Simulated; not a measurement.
# Optical response of BeS

BeS, cubic, space group F4̄3m (No. 216), with a = 4.850 Å. The run used PBE, from independent transitions between the bands, on a mesh of 10 × 10 × 10 k-points, with Gaussian lines of 0.17 eV full width.

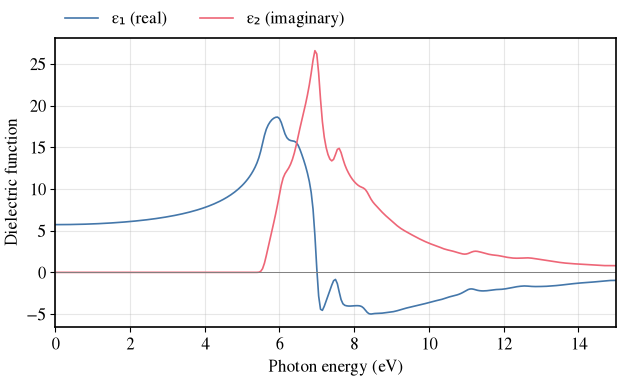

With the ions held still, the dielectric constant at zero frequency is 5.72; its root, 2.39, is the refractive index between the lattice vibrations and the gap. ε₂ is largest at 7.0 eV, where it reaches 26.6. ε₁ turns negative at 7.0 eV. The smallest vertical gap on the mesh is 5.65 eV.

Small bumps, above all near the onset, can be left over from the k-mesh. Excitons are missing, so measured absorption is stronger near its onset. Local fields are left out too. The smallest gap of all, 3.11 eV on the mesh, is indirect; the weak absorption that sets in there needs phonons and is missing here. PBE as a rule gives too small gaps, so direct absorption probably starts at a higher energy in the real crystal.

Values given without a source come from calculations.

Measured cost: 2.4 s on 4 threads of Intel Xeon Platinum 8488C (Sapphire Rapids), shared host (SCF and optical response, PBE, BeS, 2 atoms, k-mesh 8×8×8, cutoff 420 eV, dense mesh 10×10×10).
